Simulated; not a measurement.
# What the image correction does: Cl_O in SiO₂

Cl on an O site (Cl_O) in SiO₂ (P3₂21), in a supercell of 72 atoms. The total energies were computed with PBEsol. The same total energies are turned into formation energies twice: with the image charges screened by the host's static dielectric constant, and with no screening of the image charge.

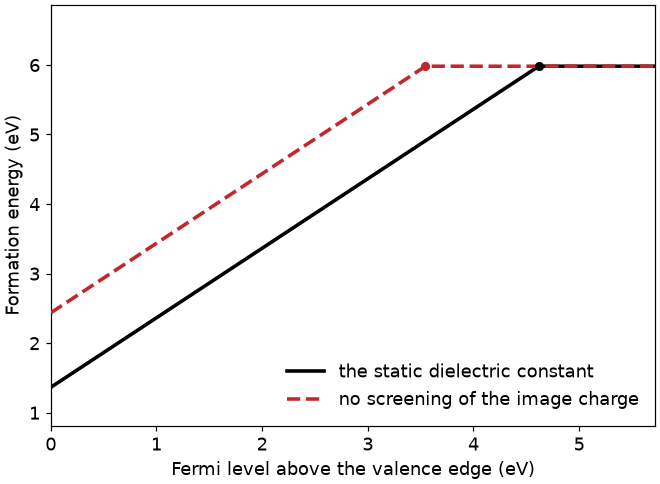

| charge state | static dielectric constant (eV) | no screening of the image charge (eV) | difference (eV) |
| --- | --- | --- | --- |
| +1 | 1.36 | 2.44 | 1.07 |
| 0 | 5.98 | 5.98 | 0.00 |

The image correction then takes the full Coulomb energy of point charges in vacuum; the state +1 shifts up by 1.07 eV, while the neutral one stays. ε(+1/0) moves from 4.62 to 3.55 eV above the valence edge. Energies are for the Fermi level at the valence edge, with pure elements as references.

Measured cost of this study's runs, whether or not they are used above, all on 4 threads of Arm Neoverse V1, shared host:

| run | level | formula | atoms | charge | k-mesh | cutoff | runs | wall time |
| --- | --- | --- | --- | --- | --- | --- | --- | --- |
| relaxation of atoms | PBEsol, spin-polarised | Si24ClO47 | 72 | 0 | 1×1×1 | 420 eV | 1 | 7.1 min |
| relaxation of atoms | PBEsol | Si24ClO47 | 72 | +1 | 1×1×1 | 420 eV | 1 | 99 s |
| relaxation of atoms | PBEsol | SiO2 | 18 | 0 | 2×2×1 | 420 eV | 1 | 4.6 s |
| SCF and bands | PBEsol | SiO2 | 9 | 0 | 7×7×5 | 420 eV | 2 | 15 s each |
| SCF and fields at the nuclei, from a saved state | PBEsol, spin-polarised | Si24ClO47 | 72 | 0 | 2×2×2 | 420 eV | 1 | 3.1 min |
| SCF, from a saved state | PBEsol | Si24ClO47 | 72 | +1 | 2×2×2 | 420 eV | 1 | 81 s |
| SCF, from a saved state | PBEsol, spin-polarised | Si24ClO47 | 72 | 0 | 2×2×2 | 420 eV | 1 | 2.8 min |
| SCF | PBEsol | SiO2 | 18 | 0 | 4×4×2 | 420 eV | 1 | 8.9 s |
| place-levels (post-processing) | PBEsol | Si24ClO47 | 72 | 0 | – | – | 1 | 0.23 s |
| place-levels (post-processing) (altered settings) | PBEsol | Si24ClO47 | 72 | 0 | – | – | 1 | 0.22 s |

Each time is that of one step. Some steps read the files of earlier runs, which need not all be listed here.
